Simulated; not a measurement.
# How the atoms sit in LiCr₄InS₈

LiCr₄InS₈ (space group F4̄3m, No. 216), with a = 10.098 Å. The picture shows the structure after relaxing cell and atoms with PBEsol with D3(BJ) dispersion.

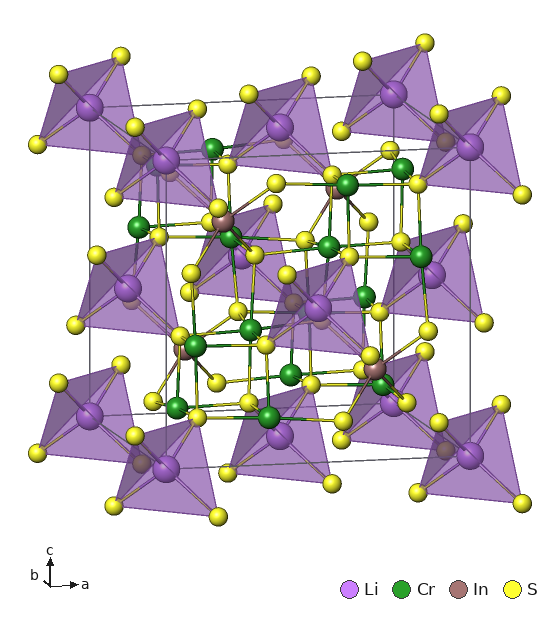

The Li atoms sit inside the shaded polyhedra. The frame is the conventional cell. Atoms beyond the cell are drawn where they complete the neighbours of those inside.

Around each Li lie four S, at the corners of a regular tetrahedron, 2.40 Å away. Each Cr has six S neighbours, 2.37–2.43 Å away, at the corners of a distorted octahedron. Around each In lie four S, at the corners of a regular tetrahedron, 2.44 Å away. No two LiS₄ tetrahedra have an atom in common. The CrS₆ octahedra share edges with one another. The bonds link all atoms into one three-dimensional net.

With 4 formula units in a cell of 1029.6 Å³ the density is 3.78 g/cm³.

Cost of the run (cell relaxation, PBEsol+D3(BJ), spin-polarised, LiCr4InS8, 14 atoms, k-mesh 6×6×6, cutoff 420 eV): 3.1 min of wall time on 8 threads of Intel Xeon at 2.70GHz, shared host.
